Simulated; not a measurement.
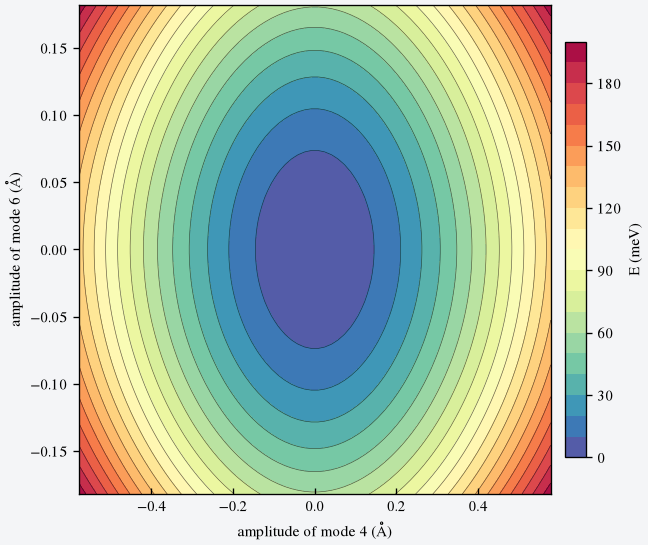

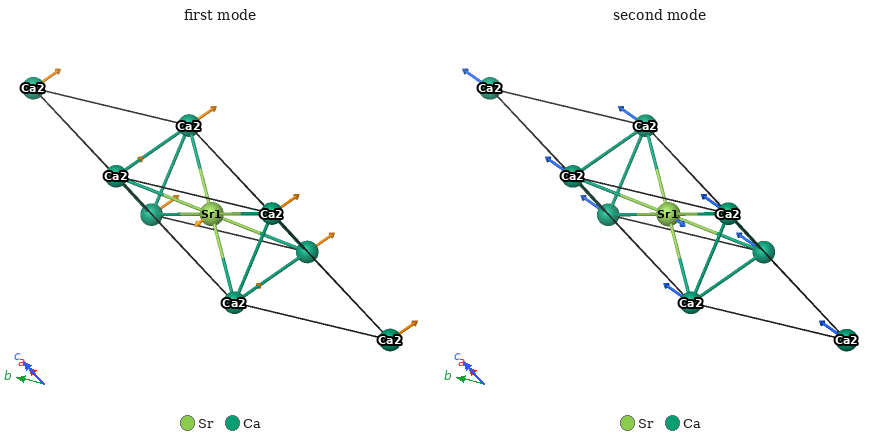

Energy landscape of SrCa (R-3m, No. 166; 2 atoms in the cell). The energy is mapped over two normal modes frozen in (zone-centre modes of the 2-atom cell of this scan). Coordinates scanned: (1) amplitude of mode 4 (65 cm⁻¹), largest displacement; (2) amplitude of mode 6 (130 cm⁻¹), largest displacement. Nothing is relaxed (the cell and all other modes fixed). The scan uses a 5 × 5 grid; 9 points were computed and 16 follow by symmetry. Points are written as (first, second). All energies are given in meV per cell relative to the lowest grid point. The calculation used DFT PBEsol, scalar-relativistic, plane waves, PAW. Settings: cutoff 420 eV, k-mesh 15×15×15, gaussian smearing 0.15 eV, no spin polarisation.

In the figure: filled contours. Between grid points the surface is interpolated. The second picture is the structure at the lowest point

Question: Where are the wells?

Answer: The lowest grid point is at (0.00 Å, 0.000 Å). No other kind of well shows on this grid. The highest grid point, (−0.58 Å, −0.182 Å), lies 197 meV above the lowest.

Grid values (meV):

| second ↓, first → | −0.58 | −0.29 | 0.00 | 0.29 | 0.58 |
| --- | --- | --- | --- | --- | --- |
| 0.182 | 197 | 100 | 61 | 100 | 197 |
| 0.091 | 142 | 52 | 15 | 52 | 142 |
| 0.000 | 124 | 36 | 0 | 36 | 124 |
| −0.091 | 142 | 52 | 15 | 52 | 142 |
| −0.182 | 197 | 100 | 61 | 100 | 197 |

Time for the 9 points that were run: 18 min on 1 thread of Arm Neoverse V1, with other jobs on the host.
